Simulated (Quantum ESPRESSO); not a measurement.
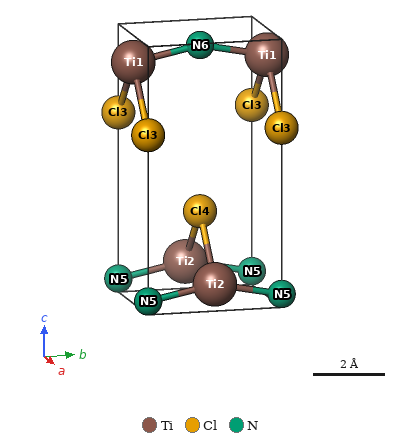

The structure (ball-and-stick view of the cell of the calculation, seen slightly off an axis; atoms are numbered from 1 in the order of the input). An atom can appear more than once, as a periodic image.

## TiNCl: band-structure run (part 1 of 3)

System: TiNCl (Pmmn, 6 atoms in the cell).
Method: Kohn-Sham DFT of a periodic cell, LDA, GBRV 1.5 LDA, no spin polarisation (Quantum ESPRESSO 7.5).

The structure derives from an entry of the Crystallography Open Database.

**The input**
```
&CONTROL
  calculation = 'scf'
  prefix = 'pwscf'
  outdir = './tmp'
  pseudo_dir = './pseudo'
  tprnfor = .true.
  tstress = .true.
  disk_io = 'low'
/
&SYSTEM
  ibrav = 0
  celldm(1) = 8
  nat = 6
  ntyp = 3
  ecutwfc = 45
  ecutrho = 360
  nbnd = 33
  occupations = 'smearing'
  smearing = 'fd'
  degauss = 0.00367493
/
&ELECTRONS
  conv_thr = 1.2d-09
  electron_maxstep = 120
  mixing_beta = 0.5
/
ATOMIC_SPECIES
Ti    47.8670 ti_lda_v1.4.uspp.F.UPF
Cl    35.4500 cl_lda_v1.4.uspp.F.UPF
N     14.0070 n_lda_v1.2.uspp.F.UPF
CELL_PARAMETERS alat
  0.7695909642538   0.0000000000000   0.0000000000000
  0.0000000000000   0.9299814690815   0.0000000000000
  0.0000000000000   0.0000000000000   1.8431916188069
ATOMIC_POSITIONS crystal
Ti     0.5000000000    0.0000000000    0.9000000000
Ti     0.0000000000    0.5000000000    0.1000000000
Cl     0.0000000000    0.0000000000    0.6700000000
Cl     0.5000000000    0.5000000000    0.3300000000
N      0.0000000000    0.0000000000    0.0500000000
N      0.5000000000    0.5000000000    0.9500000000
K_POINTS automatic
8 7 4 0 0 0
```

**File bands.in**
```
&CONTROL
  calculation = 'bands'
  prefix = 'pwscf'
  outdir = './tmp'
  pseudo_dir = './pseudo'
  disk_io = 'low'
  verbosity = 'high'
/
&SYSTEM
  ibrav = 0
  celldm(1) = 8
  nat = 6
  ntyp = 3
  ecutwfc = 45
  ecutrho = 360
  nbnd = 33
  occupations = 'smearing'
  smearing = 'fd'
  degauss = 0.00367493
/
&ELECTRONS
  conv_thr = 1d-08
  electron_maxstep = 120
  mixing_beta = 0.5
  diago_full_acc = .true.
  startingwfc = 'random'
/
ATOMIC_SPECIES
Ti    47.8670 ti_lda_v1.4.uspp.F.UPF
Cl    35.4500 cl_lda_v1.4.uspp.F.UPF
N     14.0070 n_lda_v1.2.uspp.F.UPF
CELL_PARAMETERS alat
  0.7695909642538   0.0000000000000   0.0000000000000
  0.0000000000000   0.9299814690815   0.0000000000000
  0.0000000000000   0.0000000000000   1.8431916188069
ATOMIC_POSITIONS crystal
Ti     0.5000000000    0.0000000000    0.9000000000
Ti     0.0000000000    0.5000000000    0.1000000000
Cl     0.0000000000    0.0000000000    0.6700000000
Cl     0.5000000000    0.5000000000    0.3300000000
N      0.0000000000    0.0000000000    0.0500000000
N      0.5000000000    0.5000000000    0.9500000000
K_POINTS crystal
60
 0.0000000000  0.0000000000  0.0000000000 1
 0.0833333333  0.0000000000  0.0000000000 1
 0.1666666667  0.0000000000  0.0000000000 1
 0.2500000000  0.0000000000  0.0000000000 1
 0.3333333333  0.0000000000  0.0000000000 1
 0.4166666667  0.0000000000  0.0000000000 1
 0.5000000000  0.0000000000  0.0000000000 1
 0.5000000000  0.1000000000  0.0000000000 1
 0.5000000000  0.2000000000  0.0000000000 1
 0.5000000000  0.3000000000  0.0000000000 1
 0.5000000000  0.4000000000  0.0000000000 1
 0.5000000000  0.5000000000  0.0000000000 1
 0.4166666667  0.5000000000  0.0000000000 1
 0.3333333333  0.5000000000  0.0000000000 1
 0.2500000000  0.5000000000  0.0000000000 1
 0.1666666667  0.5000000000  0.0000000000 1
 0.0833333333  0.5000000000  0.0000000000 1
 0.0000000000  0.5000000000  0.0000000000 1
 0.0000000000  0.4000000000  0.0000000000 1
 0.0000000000  0.3000000000  0.0000000000 1
 0.0000000000  0.2000000000  0.0000000000 1
 0.0000000000  0.1000000000  0.0000000000 1
 0.0000000000  0.0000000000  0.0000000000 1
 0.0000000000  0.0000000000  0.2500000000 1
 0.0000000000  0.0000000000  0.5000000000 1
 0.0833333333  0.0000000000  0.5000000000 1
 0.1666666667  0.0000000000  0.5000000000 1
 0.2500000000  0.0000000000  0.5000000000 1
 0.3333333333  0.0000000000  0.5000000000 1
 0.4166666667  0.0000000000  0.5000000000 1
 0.5000000000  0.0000000000  0.5000000000 1
 0.5000000000  0.1000000000  0.5000000000 1
 0.5000000000  0.2000000000  0.5000000000 1
 0.5000000000  0.3000000000  0.5000000000 1
 0.5000000000  0.4000000000  0.5000000000 1
 0.5000000000  0.5000000000  0.5000000000 1
 0.4285714286  0.5000000000  0.5000000000 1
 0.3571428571  0.5000000000  0.5000000000 1
 0.2857142857  0.5000000000  0.5000000000 1
 0.2142857143  0.5000000000  0.5000000000 1
 0.1428571429  0.5000000000  0.5000000000 1
 0.0714285714  0.5000000000  0.5000000000 1
 0.0000000000  0.5000000000  0.5000000000 1
 0.0000000000  0.4166666667  0.5000000000 1
 0.0000000000  0.3333333333  0.5000000000 1
 0.0000000000  0.2500000000  0.5000000000 1
 0.0000000000  0.1666666667  0.5000000000 1
 0.0000000000  0.0833333333  0.5000000000 1
 0.0000000000  0.0000000000  0.5000000000 1
 0.0000000000  0.5000000000  0.0000000000 1
 0.0000000000  0.5000000000  0.1666666667 1
 0.0000000000  0.5000000000  0.3333333333 1
 0.0000000000  0.5000000000  0.5000000000 1
 0.5000000000  0.0000000000  0.5000000000 1
 0.5000000000  0.0000000000  0.3333333333 1
 0.5000000000  0.0000000000  0.1666666667 1
 0.5000000000  0.0000000000  0.0000000000 1
 0.5000000000  0.5000000000  0.0000000000 1
 0.5000000000  0.5000000000  0.2500000000 1
 0.5000000000  0.5000000000  0.5000000000 1
```

Run as:
```bash
OMP_NUM_THREADS=1 mpirun -n 2 pw.x -nk 2 -in pw.in > pw.out
OMP_NUM_THREADS=1 mpirun -n 2 pw.x -nk 2 -in bands.in > bands.out
```

**What the program printed**
```
This program is part of the open-source Quantum ESPRESSO suite
     for quantum simulation of materials; please cite
         "P. Giannozzi et al., J. Phys.:Condens. Matter 21 395502 (2009);
         "P. Giannozzi et al., J. Phys.:Condens. Matter 29 465901 (2017);
         "P. Giannozzi et al., J. Chem. Phys. 152 154105 (2020);
          URL
     in publications or presentations arising from this work. More details at

     Message from routine setup:
     using ibrav=0 with symmetry is DISCOURAGED, use correct ibrav instead

     K-points division:     npool     =       2
     Subspace diagonalization in iterative solution of the eigenvalue problem:
     a serial algorithm will be used

     G-vector sticks info
     --------------------
     sticks:   dense  smooth     PW     G-vecs:    dense   smooth      PW
     Sum        1317     657    199                77977    27547    4581

     Using Slab Decomposition

     bravais-lattice index     =            0
     lattice parameter (alat)  =       8.0000  a.u.
     unit-cell volume          =     675.4212 (a.u.)^3
     number of atoms/cell      =            6
     number of atomic types    =            3
     number of electrons       =        48.00
     number of Kohn-Sham states=           33
     kinetic-energy cutoff     =      45.0000  Ry
     charge density cutoff     =     360.0000  Ry
     scf convergence threshold =      1.2E-09
     mixing beta               =       0.5000
     number of iterations used =            8  plain     mixing
     Exchange-correlation= SLA  PZ   NOGX NOGC
                           (   1   1   0   0   0   0   0)

     celldm(1)=   8.000000  celldm(2)=   0.000000  celldm(3)=   0.000000
     celldm(4)=   0.000000  celldm(5)=   0.000000  celldm(6)=   0.000000

     crystal axes: (cart. coord. in units of alat)
               a(1) = (   0.769591   0.000000   0.000000 )
               a(2) = (   0.000000   0.929981   0.000000 )
               a(3) = (   0.000000   0.000000   1.843192 )

     reciprocal axes: (cart. coord. in units 2 pi/alat)
               b(1) = (  1.299392  0.000000  0.000000 )
               b(2) = (  0.000000  1.075290  0.000000 )
               b(3) = (  0.000000  0.000000  0.542537 )

     PseudoPot. # 1 for Ti read from file:
     ti_lda_v1.4.uspp.F.UPF
     Pseudo is Ultrasoft + core correction, Zval = 12.0
     Generated by new atomic code, or converted to UPF format
     Using radial grid of  851 points,  6 beta functions with:
                l(1) =   0
                l(2) =   0
                l(3) =   1
                l(4) =   1
                l(5) =   2
                l(6) =   2
     Q(r) pseudized with  6 coefficients,  rinner =    1.000   1.000   1.000
                                                       1.000   1.000

     PseudoPot. # 2 for Cl read from file:
     cl_lda_v1.4.uspp.F.UPF
     Pseudo is Ultrasoft + core correction, Zval =  7.0
     Generated by new atomic code, or converted to UPF format
     Using radial grid of  909 points,  6 beta functions with:
                l(1) =   0
                l(2) =   0
                l(3) =   1
                l(4) =   1
                l(5) =   2
                l(6) =   2
     Q(r) pseudized with  8 coefficients,  rinner =    1.300   1.300   1.300
                                                       1.300   1.300

     PseudoPot. # 3 for N  read from file:
     n_lda_v1.2.uspp.F.UPF
     Pseudo is Ultrasoft + core correction, Zval =  5.0
     Generated by new atomic code, or converted to UPF format
     Using radial grid of  729 points,  4 beta functions with:
                l(1) =   0
                l(2) =   0
                l(3) =   1
                l(4) =   1
     Q(r) pseudized with  8 coefficients,  rinner =    0.900   0.900   0.900

     atomic species   valence    mass     pseudopotential
     Ti               12.00    47.86700     Ti( 1.00)
     Cl                7.00    35.45000     Cl( 1.00)
     N                 5.00    14.00700     N ( 1.00)

      8 Sym. Ops., with inversion, found ( 4 have fractional translation)

   Cartesian axes

     site n.     atom                  positions (alat units)
         1        Ti     tau(   1) = (   0.3847955   0.0000000   1.6588725  )
         2        Ti     tau(   2) = (   0.0000000   0.4649907   0.1843192  )
         3        Cl     tau(   3) = (   0.0000000   0.0000000   1.2349384  )
         4        Cl     tau(   4) = (   0.3847955   0.4649907   0.6082532  )
         5        N      tau(   5) = (   0.0000000   0.0000000   0.0921596  )
         6        N      tau(   6) = (   0.3847955   0.4649907   1.7510320  )

     number of k points=    60  Fermi-Dirac smearing, width (Ry)=  0.0037
                       cart. coord. in units 2pi/alat
        k(    1) = (   0.0000000   0.0000000   0.0000000), wk =   0.0089286
        k(    2) = (   0.0000000   0.0000000   0.1356343), wk =   0.0178571
        k(    3) = (   0.0000000   0.0000000  -0.2712686), wk =   0.0089286
        k(    4) = (   0.0000000   0.1536129   0.0000000), wk =   0.0178571
        k(    5) = (   0.0000000   0.1536129   0.1356343), wk =   0.0357143
        k(    6) = (   0.0000000   0.1536129  -0.2712686), wk =   0.0178571
        k(    7) = (   0.0000000   0.3072258   0.0000000), wk =   0.0178571
        k(    8) = (   0.0000000   0.3072258   0.1356343), wk =   0.0357143
        k(    9) = (   0.0000000   0.3072258  -0.2712686), wk =   0.0178571
        k(   10) = (   0.0000000   0.4608387   0.0000000), wk =   0.0178571
        k(   11) = (   0.0000000   0.4608387   0.1356343), wk =   0.0357143
        k(   12) = (   0.0000000   0.4608387  -0.2712686), wk =   0.0178571
        k(   13) = (   0.1624239   0.0000000   0.0000000), wk =   0.0178571
        k(   14) = (   0.1624239   0.0000000   0.1356343), wk =   0.0357143
        k(   15) = (   0.1624239   0.0000000  -0.2712686), wk =   0.0178571
        k(   16) = (   0.1624239   0.1536129   0.0000000), wk =   0.0357143
        k(   17) = (   0.1624239   0.1536129   0.1356343), wk =   0.0714286
        k(   18) = (   0.1624239   0.1536129  -0.2712686), wk =   0.0357143
        k(   19) = (   0.1624239   0.3072258   0.0000000), wk =   0.0357143
        k(   20) = (   0.1624239   0.3072258   0.1356343), wk =   0.0714286
        k(   21) = (   0.1624239   0.3072258  -0.2712686), wk =   0.0357143
        k(   22) = (   0.1624239   0.4608387   0.0000000), wk =   0.0357143
        k(   23) = (   0.1624239   0.4608387   0.1356343), wk =   0.0714286
        k(   24) = (   0.1624239   0.4608387  -0.2712686), wk =   0.0357143
        k(   25) = (   0.3248479   0.0000000   0.0000000), wk =   0.0178571
        k(   26) = (   0.3248479   0.0000000   0.1356343), wk =   0.0357143
        k(   27) = (   0.3248479   0.0000000  -0.2712686), wk =   0.0178571
        k(   28) = (   0.3248479   0.1536129   0.0000000), wk =   0.0357143
        k(   29) = (   0.3248479   0.1536129   0.1356343), wk =   0.0714286
        k(   30) = (   0.3248479   0.1536129  -0.2712686), wk =   0.0357143
        k(   31) = (   0.3248479   0.3072258   0.0000000), wk =   0.0357143
        k(   32) = (   0.3248479   0.3072258   0.1356343), wk =   0.0714286
        k(   33) = (   0.3248479   0.3072258  -0.2712686), wk =   0.0357143
        k(   34) = (   0.3248479   0.4608387   0.0000000), wk =   0.0357143
        k(   35) = (   0.3248479   0.4608387   0.1356343), wk =   0.0714286
        k(   36) = (   0.3248479   0.4608387  -0.2712686), wk =   0.0357143
        k(   37) = (   0.4872718   0.0000000   0.0000000), wk =   0.0178571
        k(   38) = (   0.4872718   0.0000000   0.1356343), wk =   0.0357143
        k(   39) = (   0.4872718   0.0000000  -0.2712686), wk =   0.0178571
        k(   40) = (   0.4872718   0.1536129   0.0000000), wk =   0.0357143
        k(   41) = (   0.4872718   0.1536129   0.1356343), wk =   0.0714286
        k(   42) = (   0.4872718   0.1536129  -0.2712686), wk =   0.0357143
        k(   43) = (   0.4872718   0.3072258   0.0000000), wk =   0.0357143
        k(   44) = (   0.4872718   0.3072258   0.1356343), wk =   0.0714286
        k(   45) = (   0.4872718   0.3072258  -0.2712686), wk =   0.0357143
        k(   46) = (   0.4872718   0.4608387   0.0000000), wk =   0.0357143
        k(   47) = (   0.4872718   0.4608387   0.1356343), wk =   0.0714286
        k(   48) = (   0.4872718   0.4608387  -0.2712686), wk =   0.0357143
        k(   49) = (  -0.6496958   0.0000000   0.0000000), wk =   0.0089286
        k(   50) = (  -0.6496958   0.0000000   0.1356343), wk =   0.0178571
        k(   51) = (  -0.6496958   0.0000000  -0.2712686), wk =   0.0089286
        k(   52) = (  -0.6496958   0.1536129   0.0000000), wk =   0.0178571
        k(   53) = (  -0.6496958   0.1536129   0.1356343), wk =   0.0357143
        k(   54) = (  -0.6496958   0.1536129  -0.2712686), wk =   0.0178571
        k(   55) = (  -0.6496958   0.3072258   0.0000000), wk =   0.0178571
        k(   56) = (  -0.6496958   0.3072258   0.1356343), wk =   0.0357143
        k(   57) = (  -0.6496958   0.3072258  -0.2712686), wk =   0.0178571
        k(   58) = (  -0.6496958   0.4608387   0.0000000), wk =   0.0178571
        k(   59) = (  -0.6496958   0.4608387   0.1356343), wk =   0.0357143
        k(   60) = (  -0.6496958   0.4608387  -0.2712686), wk =   0.0178571

     Dense  grid:    77977 G-vectors     FFT dimensions: (  40,  48,  90)

     Smooth grid:    27547 G-vectors     FFT dimensions: (  30,  32,  64)

     Check: negative core charge=   -0.000008

     Initial potential from superposition of free atoms

     starting charge      45.9999, renormalised to      48.0000

     negative rho (up, down):  3.192E-02 0.000E+00
     Starting wfcs are   36 randomized atomic wfcs

     Self-consistent Calculation

     iteration #  1     ecut=    45.00 Ry     beta= 0.50
     Davidson diagonalization with overlap
     ethr =  1.00E-02,  avg # of iterations =  2.0

     negative rho (up, down):  2.971E-02 0.000E+00

     total energy              =    -344.11491852 Ry
     estimated scf accuracy    <       3.74583081 Ry

     iteration #  2     ecut=    45.00 Ry     beta= 0.50
     Davidson diagonalization with overlap
     ethr =  7.80E-03,  avg # of iterations =  4.5

     negative rho (up, down):  3.027E-02 0.000E+00

     total energy              =    -344.60171890 Ry
     estimated scf accuracy    <       9.37982658 Ry

     iteration #  3     ecut=    45.00 Ry     beta= 0.50
     Davidson diagonalization with overlap
     ethr =  7.80E-03,  avg # of iterations =  2.9

     negative rho (up, down):  3.037E-02 0.000E+00

     total energy              =    -346.09242702 Ry
     estimated scf accuracy    <       0.20303520 Ry

     iteration #  4     ecut=    45.00 Ry     beta= 0.50
     Davidson diagonalization with overlap
     ethr =  4.23E-04,  avg # of iterations =  5.8

     negative rho (up, down):  2.987E-02 0.000E+00

     total energy              =    -346.06365862 Ry
     estimated scf accuracy    <       0.13310749 Ry
```

Run time: the LDA band structure behind this (6 atoms in its input) needed 2.9 min on 2 MPI ranks of Intel Xeon Platinum 8259CL (Skylake/Cascade Lake). The host was shared with other jobs.
